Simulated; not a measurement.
# BeZn2S2O: a trial structure relaxed, part 2 of 3

Where does this trial cell of BeZn2S2O go when cell and atoms are let free?

DFT PBE, scalar-relativistic, plane waves, PAW.

## Step 4: Rough relaxation on the coarse mesh

File input.yaml:

```yaml
crystal:
  lattice:
    - [3.91342625, 0.0, 0.0]
    - [0.0, 3.91342625, 0.0]
    - [0.0, 0.0, 6.53142676]
  atoms:
    - { symbol: Be, position: [0.0, 0.0, 0.0] }
    - { symbol: Zn, position: [0.5, 0.0, 0.31820899] }
    - { symbol: Zn, position: [0.0, 0.5, 0.68179101] }
    - { symbol: S, position: [0.5, 0.0, 0.82912898] }
    - { symbol: S, position: [0.0, 0.5, 0.17087102] }
    - { symbol: O, position: [0.5, 0.5, 0.0] }
basis:
  ecutwfc: 420
kpoints:
  mp_grid: { grid: [4, 4, 4] }
hamiltonian:
  xc: pbe
scf:
  occupations: { method: gaussian, width: 0.1 }
  lower_state_search: "off"
output:
  forces: true
  stress: true
  eigenvalues: true
relax:
  adjacent_minimum: "off"
  f_tol: 0.04
  max_steps: 70
  cell: { stress_tol: 0.4 }
```

Started as:

```bash
> dft run input.yaml --threads 1 --pin off --max-ram 2560MiB --backend cpu --events-out ev --progress --plain --runs-dir out
```

What it wrote:

```text
Warning: RAYON_NUM_THREADS=1 ignored (pool sized by the plan → 1); use --threads N
Engine: dft, x86_64-unknown-linux-gnu
Pseudopotentials: kind: paw
Pseudopotential: Be, paw, valence charge 2, recommended cutoff 420 eV (normal), Be.paw
Pseudopotential: Zn, paw, valence charge 12, recommended cutoff 420 eV (normal), Zn.paw
Pseudopotential: S, paw, valence charge 6, recommended cutoff 420 eV (normal), S.paw
Pseudopotential: O, paw, valence charge 6, recommended cutoff 420 eV (normal), O.paw
Functional definition: PBE
  parameter kappa = 0.804
  parameter beta = 0.06672455060314922
  exchange = pbe_x(kappa = kappa, mu = beta*pi^2/3)
  correlation = pbe_c(beta = beta)
Crystal: 6 atoms, lattice volume = 100.028 Å³
Basis set: ecut = 420 eV, 1981 PW (Γ), exchange–correlation on 54×54×90 points (8 copies of the dense FFT grid, shifted against one another)
Bands: 28, of which v1, the nominal top of the filled ones, is band 22 counted from 1 (21 counted from 0)
Symmetry: 8 space group operations
Space group: P-4m2 (ITA 115), of the structure as read, at distance tolerance 4.6e-5 Å
k-points: 18 of 64 (time reversal used)
Non-local potential: Be, projectors of the file, l = 0: 2, l = 1: 2, l = 2: 1
Non-local potential: Zn, projectors of the file, l = 0: 2, l = 1: 2, l = 2: 3, l = 3: 1
Non-local potential: S, projectors of the file, l = 0: 2, l = 1: 2, l = 2: 2
Non-local potential: O, projectors of the file, l = 0: 2, l = 1: 2, l = 2: 1
PAW form: soft (Blöchl's): semilocal exchange-correlation on the pseudo side does not see the compensation charge
PAW one-centre angular grid: Be, 110 points (default); XC on 64 Gauss nodes
PAW one-centre angular grid: Zn, 590 points (default); XC on 64 Gauss nodes
PAW one-centre angular grid: S, 110 points (default); XC on 64 Gauss nodes
PAW one-centre angular grid: O, 110 points (default); XC on 64 Gauss nodes
Initial density: superposition of atomic densities (neutral atoms: chi_scale 0, normalization atom), corrected by the library's trained network
Initial wavefunctions: pseudopotential atomic-orbital guess
Functional: x = pbe(κ = 0.804, μ = 0.2195149727645171), c = pbe(β = 0.06672455060314922)
SCF iter   1: F=—  HF=-9097.339221 eV  |F-HF|=—  |Δ(HF+E_count)|=         —  Δρ=1.14e-2  dr2=1.68e-1  ethr=1.77e-3  ⟨swp⟩=6.8  Hψ=2421  notcnv=0
preconditioner: auto → Resta (q_TF=auto, 2.379 Å⁻¹)  ε∞=8.3  [insulator: Δε(μ)=0.138 eV  Ē_g=9.118 eV  σ=0.100 eV  W_gap=0.63  n_scr=20 (ndim 8)  ℏωp=24.6 eV  f_vac=0.000  D(μ)=3.18/eV (n_scr^D=20)  ε∞_Penn≈8.3]
SCF iter   2: F=—  HF=-9097.312888 eV  |F-HF|=—  |Δ(HF+E_count)|=   2.63e-2  Δρ=5.68e-3  dr2=4.13e-2  ethr=3.81e-4  ⟨swp⟩=1.0  Hψ=648  notcnv=0
preconditioner: auto → Kerker (q_TF=auto, 2.379 Å⁻¹)  [metal: Δε(μ)=0.075 eV  Ē_g=9.087 eV  σ=0.100 eV  W_gap=0.39  n_scr=20 (ndim 8)  ℏωp=24.6 eV  f_vac=0.000  D(μ)=4.28/eV (n_scr^D=36)]
SCF iter   3: F=—  HF=-9097.305779 eV  |F-HF|=—  |Δ(HF+E_count)|=   7.11e-3  Δρ=1.70e-3  dr2=2.04e-3  ethr=9.38e-5  ⟨swp⟩=2.3  Hψ=885  notcnv=0  defer=2
SCF iter   4: F=—  HF=-9097.304670 eV  |F-HF|=—  |Δ(HF+E_count)|=   1.11e-3  Δρ=8.62e-4  dr2=4.41e-4  ethr=4.63e-6  ⟨swp⟩=2.0  Hψ=811  notcnv=0
SCF iter   5: F=—  HF=-9097.304651 eV  |F-HF|=—  |Δ(HF+E_count)|=   1.88e-5  Δρ=2.63e-4  dr2=1.51e-4  ethr=1.00e-6  ⟨swp⟩=2.4  Hψ=887  notcnv=0  defer=2
SCF iter   6: F=—  HF=-9097.304646 eV  |F-HF|=—  |Δ(HF+E_count)|=   4.51e-6  Δρ=7.73e-5  dr2=1.24e-5  ethr=3.43e-7  ⟨swp⟩=1.0  Hψ=491  notcnv=0  defer=2
SCF iter   7: F=—  HF=-9097.304730 eV  |F-HF|=—  |Δ(HF+E_count)|=   8.40e-5  Δρ=1.74e-5  dr2=5.73e-7  ethr=2.82e-8  ⟨swp⟩=2.9  Hψ=913  notcnv=0  defer=1
SCF iter   8: F=-9097.304730 eV  HF=-9097.304730 eV  |F-HF|=3.84e-9  |Δ(HF+E_count)|=   1.25e-7  Δρ=4.85e-6  dr2=4.71e-8  ethr=2.27e-10  ⟨swp⟩=6.9  Hψ=2190  notcnv=0
SCF 1 converged in 8 iterations: F = -9097.304730 eV  dr2 = 4.71e-8
relax step   1: F+E_penalty+E_count = -9097.30473045 eV  Δ(F+E_penalty+E_count) = +0.000e0 eV  max|allowed force component| = 9.373e-1 eV/Å  Δτ_max = 0.0000 Å  P = -1.518 GPa  Ω = 100.028 Å³  (8 SCF iters, dr2 threshold 1.00e-7 eV, accepted)
Crystal: 6 atoms, lattice volume = 99.425 Å³
Basis set: ecut = 420 eV, 1941 PW (Γ), exchange–correlation on 54×54×90 points (8 copies of the dense FFT grid, shifted against one another)
Initial density: handed on by an earlier stage of this run
Initial wavefunctions: those handed on with the density
iter 1 solved again at ethr=2.42e-3 eV; its pass at ethr=3.10e-3 eV (dr2=1.07e0 eV) is discarded
SCF iter   1: F=—  HF=-9097.902943 eV  |F-HF|=—  |Δ(HF+E_count)|=         —  Δρ=2.49e-2  dr2=1.08e0  ethr=2.42e-3  ⟨swp⟩=1.0  Hψ=2743  notcnv=0
preconditioner: auto → Resta (q_TF=auto, 2.382 Å⁻¹)  ε∞=8.1  [insulator: Δε(μ)=0.157 eV  Ē_g=9.240 eV  σ=0.100 eV  W_gap=0.67  n_scr=20 (ndim 8)  ℏωp=24.7 eV  f_vac=0.000  D(μ)=2.28/eV (n_scr^D=16)  ε∞_Penn≈8.1]
SCF iter   2: F=—  HF=-9097.736043 eV  |F-HF|=—  |Δ(HF+E_count)|=   1.67e-1  Δρ=1.05e-2  dr2=2.17e-1  ethr=2.42e-3  ⟨swp⟩=2.0  Hψ=607  notcnv=0
SCF iter   3: F=—  HF=-9097.704134 eV  |F-HF|=—  |Δ(HF+E_count)|=   3.19e-2  Δρ=4.48e-3  dr2=1.86e-2  ethr=4.93e-4  ⟨swp⟩=2.0  Hψ=1066  notcnv=0  defer=17
SCF iter   4: F=—  HF=-9097.695606 eV  |F-HF|=—  |Δ(HF+E_count)|=   8.53e-3  Δρ=1.44e-3  dr2=2.45e-3  ethr=4.23e-5  ⟨swp⟩=2.0  Hψ=743  notcnv=0  defer=17
SCF iter   5: F=—  HF=-9097.695506 eV  |F-HF|=—  |Δ(HF+E_count)|=   1.00e-4  Δρ=2.67e-4  dr2=7.60e-5  ethr=5.57e-6  ⟨swp⟩=2.2  Hψ=888  notcnv=0  defer=17
SCF iter   6: F=—  HF=-9097.695660 eV  |F-HF|=—  |Δ(HF+E_count)|=   1.54e-4  Δρ=8.54e-5  dr2=1.03e-5  ethr=1.73e-7  ⟨swp⟩=2.0  Hψ=714  notcnv=0  defer=17
SCF iter   7: F=-9097.695665 eV  HF=-9097.695665 eV  |F-HF|=1.87e-7  |Δ(HF+E_count)|=   4.78e-6  Δρ=2.13e-5  dr2=5.00e-7  ethr=1.36e-9  ⟨swp⟩=6.9  Hψ=2515  notcnv=0
SCF 2 converged in 7 iterations: F = -9097.695665 eV  dr2 = 5.00e-7
relax step   2: F+E_penalty+E_count = -9097.69566493 eV  Δ(F+E_penalty+E_count) = -3.909e-1 eV  max|allowed force component| = 1.314e0 eV/Å  Δτ_max = 0.1949 Å  P = -1.447 GPa  Ω = 99.425 Å³  energy of the carried Pulay correction = +5.677e-4 eV  (7 SCF iters, dr2 threshold 6.00e-7 eV, accepted)
Crystal: 6 atoms, lattice volume = 102.862 Å³
Basis set: ecut = 420 eV, 2055 PW (Γ), exchange–correlation on 54×54×90 points (8 copies of the dense FFT grid, shifted against one another)
iter 1 solved again at ethr=1.46e-3 eV; its pass at ethr=3.10e-3 eV (dr2=6.43e-1 eV) is discarded
SCF iter   1: F=—  HF=-9098.336799 eV  |F-HF|=—  |Δ(HF+E_count)|=         —  Δρ=2.00e-2  dr2=6.34e-1  ethr=1.46e-3  ⟨swp⟩=1.0  Hψ=2784  notcnv=0
preconditioner: auto → Resta (q_TF=auto, 2.368 Å⁻¹)  ε∞=8.0  [insulator: Δε(μ)=0.140 eV  Ē_g=9.192 eV  σ=0.100 eV  W_gap=0.67  n_scr=20 (ndim 8)  ℏωp=24.3 eV  f_vac=0.000  D(μ)=1.14/eV (n_scr^D=2)  ε∞_Penn≈8.0]
SCF iter   2: F=—  HF=-9098.221681 eV  |F-HF|=—  |Δ(HF+E_count)|=   1.15e-1  Δρ=8.96e-3  dr2=1.37e-1  ethr=1.44e-3  ⟨swp⟩=2.0  Hψ=611  notcnv=0
SCF iter   3: F=—  HF=-9098.198619 eV  |F-HF|=—  |Δ(HF+E_count)|=   2.31e-2  Δρ=3.38e-3  dr2=8.87e-3  ethr=3.11e-4  ⟨swp⟩=2.0  Hψ=1046  notcnv=0  defer=24
SCF iter   4: F=—  HF=-9098.194220 eV  |F-HF|=—  |Δ(HF+E_count)|=   4.40e-3  Δρ=1.31e-3  dr2=1.59e-3  ethr=2.01e-5  ⟨swp⟩=2.0  Hψ=767  notcnv=0  defer=24
SCF iter   5: F=—  HF=-9098.194080 eV  |F-HF|=—  |Δ(HF+E_count)|=   1.41e-4  Δρ=2.66e-4  dr2=1.46e-4  ethr=3.62e-6  ⟨swp⟩=2.4  Hψ=879  notcnv=0  defer=24
SCF iter   6: F=—  HF=-9098.194244 eV  |F-HF|=—  |Δ(HF+E_count)|=   1.64e-4  Δρ=7.16e-5  dr2=7.25e-6  ethr=3.31e-7  ⟨swp⟩=2.7  Hψ=820  notcnv=0  defer=24
SCF iter   7: F=-9098.194247 eV  HF=-9098.194247 eV  |F-HF|=1.27e-7  |Δ(HF+E_count)|=   3.05e-6  Δρ=1.81e-5  dr2=4.17e-7  ethr=1.36e-9  ⟨swp⟩=7.4  Hψ=2511  notcnv=0
SCF 3 converged in 7 iterations: F = -9098.194247 eV  dr2 = 4.17e-7
relax step   3: F+E_penalty+E_count = -9098.19424691 eV  Δ(F+E_penalty+E_count) = -4.986e-1 eV  max|allowed force component| = 1.100e0 eV/Å  Δτ_max = 0.1684 Å  P = -1.918 GPa  Ω = 102.862 Å³  energy of the carried Pulay correction = -2.621e-3 eV  (7 SCF iters, dr2 threshold 6.00e-7 eV, accepted)
[... from here on, the SCF cycles and remarks between the steps are left out ...]
relax step   4: F+E_penalty+E_count = -9098.56692134 eV  Δ(F+E_penalty+E_count) = -3.727e-1 eV  max|allowed force component| = 4.622e-1 eV/Å  Δτ_max = 0.1950 Å  P = +2.660 GPa  Ω = 100.185 Å³  energy of the carried Pulay correction = -1.468e-4 eV  (8 SCF iters, dr2 threshold 6.00e-7 eV, accepted)
relax step   5: F+E_penalty+E_count = -9098.79228663 eV  Δ(F+E_penalty+E_count) = -2.254e-1 eV  max|allowed force component| = 3.457e-1 eV/Å  Δτ_max = 0.1998 Å  P = +0.385 GPa  Ω = 105.925 Å³  energy of the carried Pulay correction = -5.374e-3 eV  (7 SCF iters, dr2 threshold 6.00e-7 eV, accepted)
relax step   6: F+E_penalty+E_count = -9098.92338031 eV  Δ(F+E_penalty+E_count) = -1.311e-1 eV  max|allowed force component| = 3.446e-1 eV/Å  Δτ_max = 0.1906 Å  P = +0.292 GPa  Ω = 106.258 Å³  energy of the carried Pulay correction = -5.668e-3 eV  (7 SCF iters, dr2 threshold 6.00e-7 eV, accepted)
relax step   7: F+E_penalty+E_count = -9099.07878955 eV  Δ(F+E_penalty+E_count) = -1.554e-1 eV  max|allowed force component| = 4.085e-1 eV/Å  Δτ_max = 0.1912 Å  P = -0.081 GPa  Ω = 106.540 Å³  energy of the carried Pulay correction = -5.917e-3 eV  (7 SCF iters, dr2 threshold 6.00e-7 eV, accepted)
relax step   8: F+E_penalty+E_count = -9099.21932308 eV  Δ(F+E_penalty+E_count) = -1.405e-1 eV  max|allowed force component| = 2.730e-1 eV/Å  Δτ_max = 0.1915 Å  P = +0.190 GPa  Ω = 106.326 Å³  energy of the carried Pulay correction = -5.728e-3 eV  (8 SCF iters, dr2 threshold 6.00e-7 eV, accepted)
relax step   9: F+E_penalty+E_count = -9099.26424630 eV  Δ(F+E_penalty+E_count) = -4.492e-2 eV  max|allowed force component| = 8.435e-2 eV/Å  Δτ_max = 0.2000 Å  P = +0.010 GPa  Ω = 109.453 Å³  energy of the carried Pulay correction = -8.444e-3 eV  (9 SCF iters, dr2 threshold 6.00e-7 eV, accepted)
relax step  10: F+E_penalty+E_count = -9099.27188250 eV  Δ(F+E_penalty+E_count) = -7.636e-3 eV  max|allowed force component| = 4.712e-2 eV/Å  Δτ_max = 0.0342 Å  P = -0.195 GPa  Ω = 108.203 Å³  energy of the carried Pulay correction = -7.368e-3 eV  (7 SCF iters, dr2 threshold 6.00e-7 eV, accepted)
relax step  11: F+E_penalty+E_count = -9099.27264051 eV  Δ(F+E_penalty+E_count) = -7.580e-4 eV  max|allowed force component| = 1.328e-2 eV/Å  Δτ_max = 0.0075 Å  P = -0.035 GPa  Ω = 108.040 Å³  energy of the carried Pulay correction = -7.227e-3 eV  (6 SCF iters, dr2 threshold 1.39e-7 eV, accepted)
Basis set: ecut = 420 eV, 2119 PW (Γ), exchange–correlation on 54×54×96 points (8 copies of the dense FFT grid, shifted against one another)
Initial wavefunctions: pseudopotential atomic-orbital guess (no wavefunctions were taken with the density)
iter 1 solved again at ethr=9.48e-7 eV; its pass at ethr=3.10e-3 eV (dr2=4.17e-4 eV) is discarded
SCF iter   1: F=—  HF=-9099.277106 eV  |F-HF|=—  |Δ(HF+E_count)|=         —  Δρ=6.90e-4  dr2=5.19e-5  ethr=9.48e-7  ⟨swp⟩=2.9  Hψ=3702  notcnv=0
preconditioner: auto → Kerker (q_TF=auto, 2.349 Å⁻¹)  [metal: Δε(μ)=0.030 eV  Ē_g=9.659 eV  σ=0.100 eV  W_gap=0.17  n_scr=20 (ndim 8)  ℏωp=23.7 eV  f_vac=0.005  D(μ)=4.11/eV (n_scr^D=36)]
SCF iter   2: F=—  HF=-9099.282216 eV  |F-HF|=—  |Δ(HF+E_count)|=   5.11e-3  Δρ=3.52e-4  dr2=1.34e-5  ethr=1.18e-7  ⟨swp⟩=2.0  Hψ=905  notcnv=0
SCF iter   3: F=—  HF=-9099.283738 eV  |F-HF|=—  |Δ(HF+E_count)|=   1.52e-3  Δρ=1.03e-4  dr2=1.08e-6  ethr=3.04e-8  ⟨swp⟩=2.0  Hψ=904  notcnv=0
SCF iter   4: F=—  HF=-9099.283879 eV  |F-HF|=—  |Δ(HF+E_count)|=   1.41e-4  Δρ=3.23e-5  dr2=5.76e-7  ethr=2.46e-9  ⟨swp⟩=2.0  Hψ=905  notcnv=0
SCF iter   5: F=—  HF=-9099.283883 eV  |F-HF|=—  |Δ(HF+E_count)|=   4.35e-6  Δρ=7.77e-6  dr2=3.70e-8  ethr=1.31e-9  ⟨swp⟩=2.0  Hψ=703  notcnv=0
SCF iter   6: F=-9099.283884 eV  HF=-9099.283884 eV  |F-HF|=1.32e-8  |Δ(HF+E_count)|=   3.06e-7  Δρ=1.65e-6  dr2=2.40e-9  ethr=8.73e-12  ⟨swp⟩=3.0  Hψ=2104  notcnv=0
SCF 12 converged in 6 iterations: F = -9099.283884 eV  dr2 = 2.40e-9
relax step  12: F+E_penalty+E_count = -9099.28388364 eV  Δ(F+E_penalty+E_count) = -1.124e-2 eV  max|allowed force component| = 1.386e-2 eV/Å  Δτ_max = 0.0000 Å  P = +0.103 GPa  Ω = 108.040 Å³  stress off target by 1.52e-1 GPa  SCF on the basis re-selected at this cell (its energy is not comparable with the rows above)  (6 SCF iters)
basis re-selected at this cell: Δ(F+E_penalty+E_count) = -1.124e-2 eV, ΔP = +0.138 GPa vs the last step (what re-selecting the basis moved, of the pressure what is left beyond the Pulay correction that the steps carried, after the strain that the cell walked since its last selection, with what the two solves' SCF thresholds leave and, on support functions, any second-order correction that the steps lacked; it is no measure of the basis error at this ecutwfc). The dense FFT grid was sized anew with the basis: this SCF ran on 27×27×48 points, the steps before it on 27×27×45, so part of this shift can come from that change (see relax.cell in the input reference). This SCF's stress stands 1.52e-1 GPa from its target on what of the cell is left free (relax.cell.stress_tol is 4.00e-1 GPa) and its largest allowed force component is 1.39e-2 eV/Å (relax.f_tol is 4.00e-2 eV/Å): within both
SCF converged after 6 iterations
Free energy (F): -9099.283884 eV
Harris-Foulkes:  -9099.283884 eV  (|F-HF|=1.32e-8)
Internal energy: -9099.263421 eV  (E = F + TS)
E sigma→0 (E₀):  -9099.273652 eV
Entropy (-TS):   -0.020463 eV (-3.411 meV/atom)
Fermi energy:    5.942462 eV
--- Per-component energies (eV) ---
  E_band       = -44.870510
  E_kinetic    = 664.664805
  E_local      = -4649.100137  (includes V_loc(G=0)·N_el)
  E_nonlocal   = 1335.844923
  E_hartree    = 1914.032458
  E_xc         = -558.143405
  E_vxc        = -388.179736  (∫ρ·V_xc dr)
  E_paw        = -5070.441351  (= ΣΔE_a)
  E_vpaw       = -836.168238  (= ΣTr[D̂ρ^β])
  E_aug_tail   = 0.001541  (compensation charges beyond the density's cutoff)
  E_ewald      = -2736.122256
  E_smearing   = -0.020463  (= −TS)
  E_closure    = -0.000000  (closes the sum)
  Σ components = -9099.283884   (vs F -9099.283884, Δ=0.00e0)
--- Forces (eV/Å), atoms counted from 1 ---
  atom   1  Be     0.00000000    -0.00000000    -0.00000000
  atom   2  Zn    -0.00000000     0.00000000     0.00182863
  atom   3  Zn    -0.00000000     0.00000000    -0.00182863
  atom   4  S      0.00000000    -0.00000000     0.01386045
  atom   5  S      0.00000000    -0.00000000    -0.01386045
  atom   6  O      0.00000000    -0.00000000    -0.00000000
  max |Σ_I F_I| component: 1.92e-16 eV/Å
--- Stress (GPa, compression-positive) ---
        0.077985      -0.000000      -0.000000
       -0.000000       0.077985      -0.000000
       -0.000000      -0.000000       0.151532
  P = ⅓ Tr σ = 0.1025 GPa (1.025 kbar)
--- Band table (eV; the first three rows and the last of 18) ---
  k-point 0: bands = ["-14.4152", "-7.0137", "-6.9951", "-2.3221", "-2.3221", "-1.2106", "-1.1539", "-1.1471", "-0.8936", "-0.8936", "-0.7526", "-0.6969", "-0.6969", "-0.5584", "-0.3961", "-0.1738", "0.8192", "2.1766", "2.1766", "3.1453", "3.4678", "7.7707", "7.7707", "8.3991", "9.1429", "9.1429", "9.1969", "9.2507"]
  k-point 1: bands = ["-14.4149", "-7.0281", "-6.9831", "-2.3255", "-2.3255", "-1.2106", "-1.1513", "-1.1478", "-0.8807", "-0.8807", "-0.7923", "-0.7020", "-0.7020", "-0.5583", "-0.3961", "-0.2827", "1.1843", "2.1713", "2.1713", "2.6482", "3.8727", "7.6477", "7.6477", "8.0006", "8.7556", "9.3511", "9.3511", "9.9246"]
  k-point 2: bands = ["-14.4146", "-7.0373", "-6.9764", "-2.3289", "-2.3289", "-1.2106", "-1.1496", "-1.1479", "-0.8670", "-0.8670", "-0.8266", "-0.7079", "-0.7079", "-0.5582", "-0.3961", "-0.3636", "1.7947", "2.0432", "2.1660", "2.1660", "4.1255", "7.4428", "7.5476", "7.5476", "9.1619", "9.5420", "9.5420", "10.0467"]
  k-point 17: bands = ["-13.6938", "-8.4547", "-8.4547", "-1.8334", "-1.0999", "-1.0999", "-0.9606", "-0.9080", "-0.9080", "-0.8612", "-0.7387", "-0.7387", "-0.7071", "-0.6972", "0.4481", "0.8628", "0.8628", "2.4649", "4.0191", "4.0191", "4.5709", "5.6144", "5.9543", "5.9908", "5.9908", "7.3264", "9.7634", "9.7634"]
--- Relaxed structure (11 steps of the walk, 11 accepted, 1 SCFs on fresh bases) ---
  F+E_penalty+E_count = -9099.28388364 eV   max|allowed force component| = 1.386e-2 eV/Å   (the final SCF, on the basis selected at the relaxed cell)
  cell:  # Å, volume = 108.0401 Å³
    - [3.9720399081463498, -3.247283298062926e-34, 2.094497727250587e-32]
    - [-2.84137288580506e-34, 3.9720399081463498, 0.0]
    - [3.4956730063646064e-32, 0.0, 6.847903882567365]
  atoms:
    - { symbol: Be, position: [1.2221326589613478e-33, -7.643740928722569e-85, 1.0623856255118181e-18] }
    - { symbol: Zn, position: [0.49999999999999994, 5.3455294201843907e-51, 0.5349028267477423] }
    - { symbol: Zn, position: [3.362915370296326e-34, 0.49999999999999994, 0.4650971732522578] }
    - { symbol: S, position: [0.49999999999999994, 5.3455294201843907e-51, 0.9112820372459532] }
    - { symbol: S, position: [2.2556139678816817e-33, 0.49999999999999994, 0.08871796275404671] }
    - { symbol: O, position: [0.49999999999999994, 0.49999999999999994, 1.0623856255118181e-18] }
```

Run time: 89 s. Hardware: 1 thread of Intel Xeon at 2.70GHz, shared host; peak memory 0.39 GiB.

The steps of the relaxation:

```
step  E - E(step 1) (eV/cell)  largest force component (eV/Å)  pressure (GPa)  volume (Å³)
   1                   0.0000                          0.9373           -1.52       100.03
   2                  -0.3909                          1.3136           -1.45        99.42
   3                  -0.8895                          1.0998           -1.92       102.86
   4                  -1.2622                          0.4622            2.66       100.18
   5                  -1.4876                          0.3457            0.38       105.92
   6                  -1.6187                          0.3446            0.29       106.26
   7                  -1.7741                          0.4085           -0.08       106.54
   8                  -1.9146                          0.2730            0.19       106.33
   9                  -1.9595                          0.0843            0.01       109.45
  10                  -1.9672                          0.0471           -0.20       108.20
  11                  -1.9679                          0.0133           -0.04       108.04
  12                  -1.9792                          0.0139            0.10       108.04
```

Step 1 is the start. Step 12 repeats the geometry before it on a plane-wave basis chosen anew for that cell, so its energy need not be comparable with the rows above.

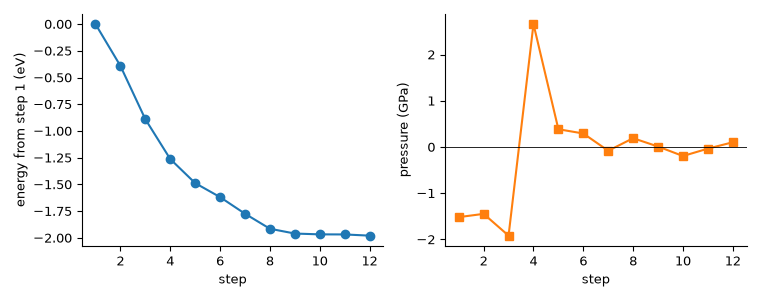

Energy and pressure along the relaxation.

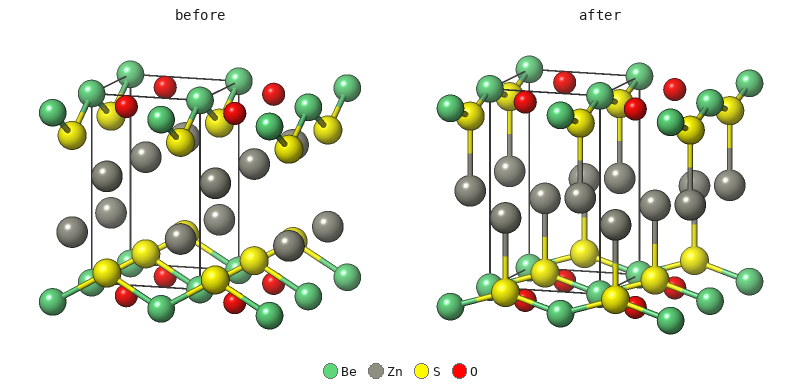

Before and after, at one scale.

|  | before | after | change |
| --- | --- | --- | --- |
| a (Å) | 3.913 | 3.972 | +1.5 % |
| b (Å) | 3.913 | 3.972 | +1.5 % |
| c (Å) | 6.531 | 6.848 | +4.8 % |
| volume (Å³/atom) | 16.67 | 18.01 | +8.0 % |
| shortest distance (Å) | 2.253 | 2.077 | -7.8 % |
| space group (0.01 Å) | P-4m2 | P-4m2 | same |

The run keeps the 8 symmetry operations of the start, so it could not have lowered the symmetry.

## Step 5: Spin check on a coarse mesh

File input.yaml:

```yaml
crystal:
  lattice:
    - [3.9720399081, 0.0, 0.0]
    - [0.0, 3.9720399081, 0.0]
    - [0.0, 0.0, 6.8479038826]
  atoms:
    - { symbol: Be, position: [0.0, 0.0, 0.0] }
    - { symbol: Zn, position: [0.5, 0.0, 0.5349028267] }
    - { symbol: Zn, position: [0.0, 0.5, 0.4650971733] }
    - { symbol: S, position: [0.5, 0.0, 0.9112820372] }
    - { symbol: S, position: [0.0, 0.5, 0.0887179628] }
    - { symbol: O, position: [0.5, 0.5, 0.0], spin: 1.0 }
basis:
  ecutwfc: 420
kpoints:
  mp_grid: { grid: [4, 4, 4] }
hamiltonian:
  xc: pbe
scf:
  occupations: { method: gaussian, width: 0.1 }
  lower_state_search: "off"
output:
  forces: true
  stress: true
  eigenvalues: true
  populations: true
magnetization:
  spin_polarized: true
```

Started as:

```bash
> dft run input.yaml --threads 1 --pin off --max-ram 2560MiB --backend cpu --events-out ev --progress --plain --runs-dir out
```

What it wrote, cut to the lines that bear on the results:

```text
[...]
SCF converged after 23 iterations
Magnetization: -0.0001 μB (21.9999 up, 22.0001 down)
Absolute magnetization: 0.0001 μB (∫|ρ↑−ρ↓|, with the PAW one-centre terms)
Spin contamination: 0.0000 ħ² per cell (⟨S²⟩ above its minimum at these occupations)
[...]
        0.000000       0.078017       0.000000
       -0.000000       0.000000       0.151531
  P = ⅓ Tr σ = 0.1025 GPa (1.025 kbar)
--- Band table (eV; the first three rows and the last of 36) ---
[...]
--- Löwdin populations: 6 sites ---
  site symbol       q [e]    m [muB]
     0     Be      0.5756     0.0000
     1     Zn     11.4981    -0.0000
     2     Zn     11.4981    -0.0000
     3      S      6.4021    -0.0000
     4      S      6.4021    -0.0000
     5      O      6.5453    -0.0000
  spilling = 0.024513 (of n_electrons = 44.000000)
```

It took 32 s on 1 thread of Intel Xeon at 2.70GHz, shared host; peak memory 0.41 GiB.

Per atom:

```tsv
atom	Löwdin electrons
Be1	0.58
Zn2	11.50
Zn3	11.50
S4	6.40
S5	6.40
O6	6.55
```

The Löwdin counts miss 1.08 of the 44 electrons, which the atomic orbitals do not span, so they are no charges.

The same cell is solved with trial moments on O. The largest site moment that stays is 0.00 μB and the cell's total 0.00 μB. The workflow keeps spin only above 0.25 μB on a site, so the next run goes without spin.

(Continued in part 3 of 3.)
